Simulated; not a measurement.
Single-point calculation, with input and output: C5

C5, computed with RKS r2SCAN-D4/def2-TZVP.

The geometry comes from this level: PBE-D4/def2-SVP.

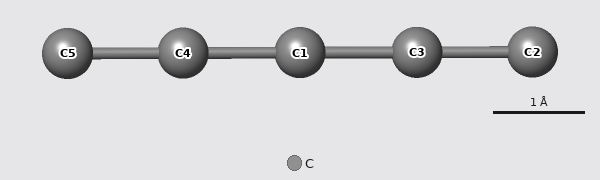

**Figure 1.** The structure (ball-and-stick view, seen on its broad side; atoms are numbered from 1 in the order of the input).

Input
```yaml
crystal:
  periodic: [false, false, false]
  atoms:
    - {symbol: C, position_ang: [-0.000695, 0.000480, 0.001307]}
    - {symbol: C, position_ang: [-0.703615, -2.433072, 0.523983]}
    - {symbol: C, position_ang: [-0.353789, -1.224135, 0.263856]}
    - {symbol: C, position_ang: [0.354096, 1.224037, -0.264010]}
    - {symbol: C, position_ang: [0.704003, 2.432690, -0.525136]}
basis:
  gaussian: {orbitals: def2-TZVP, initial_orbitals: start.molden}
hamiltonian: {xc: r2scan, dispersion: d4}
scf: {omitted_lower_state_checks: [starts]}
output: {orbitals: {seedname: orbitals}}
```

Run as:
```bash
dft run in.yaml --threads 4 --pin off --events-out ev --progress --plain --max-ram 3916MiB
```

Output
```
Functional definition: r2SCAN
  name "r2SCAN"
  cite "Furness, Kaplan, Ning, Perdew & Sun, J. Phys. Chem. Lett. 11, 8208 (2020) doi:10.1021/acs.jpclett.0c02405"
  cite "Furness, Kaplan, Ning, Perdew & Sun, J. Phys. Chem. Lett. 11, 9248 (2020) doi:10.1021/acs.jpclett.0c03077"
  parent r2scan
  parameter k0 = 0.174
  parameter k1 = 0.065
  parameter a1 = 4.9479
  exchange = r2scan_x(k0 = k0, k1 = k1, a1 = a1)
  correlation = r2scan_c
these checks for a lower state are left out or cut short: starts
900 factors; their error is unknown
mean field evaluation 1: about -5174.3455 eV, gradient 4.7e0 eV
mean field evaluation 2: about -5174.3879 eV, gradient 5.0e-2 eV
mean field evaluation 4: about -5174.3790 eV, gradient 3.2e-4 eV
mean field -5174.37900599 eV, -190.1549211500 hartree, gradient 1.5e-5 eV, S^2 0.000000; 0 other end points of the search recorded, 0 dependent functions left out
reference -5174.37901632 eV, -190.1549215297 hartree; 15, 15 occupied and 140, 140 virtual orbitals, 900 factors
Total energy: -5174.40416978 eV, -190.1558459021 hartree
Checks for a lower state left out: starts
```

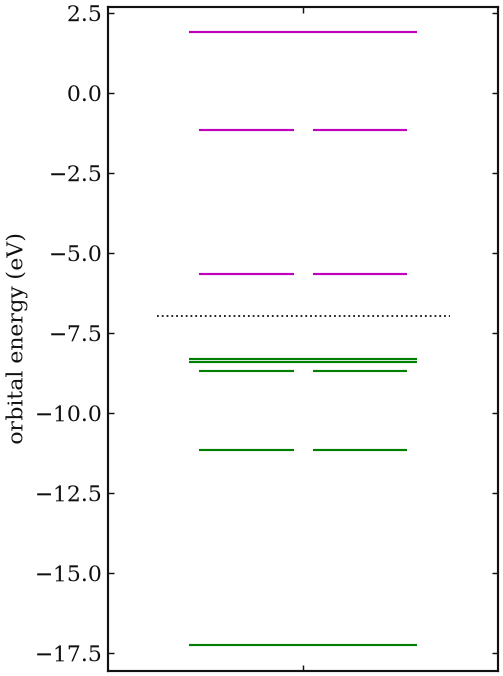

**Figure 2.** Orbital energies near the frontier; the dotted line parts filled from empty levels, and levels within 0.02 eV of each other stand side by side. Highest filled −8.30 eV, lowest empty −5.64 eV, 2.66 eV apart.

Results in brief

```json
{"quantity": "outcome", "value": "converged"}
{"quantity": "total energy", "value": "−5174.4042 eV"}
{"quantity": "mean-field energy", "value": "−5174.3790 eV"}
{"quantity": "dispersion energy", "value": "−0.0252 eV"}
{"quantity": "SCF solution under orbital rotations", "value": "stable"}
{"quantity": "HOMO", "value": "−8.30 eV"}
{"quantity": "LUMO", "value": "−5.64 eV"}
{"quantity": "hardware", "value": "4 threads of Arm Neoverse V2, 23 GiB of memory available, shared host"}
{"quantity": "wall time", "value": "1.3 s (CPU time 4.1 s)"}
{"quantity": "peak memory", "value": "0.16 GiB"}
```
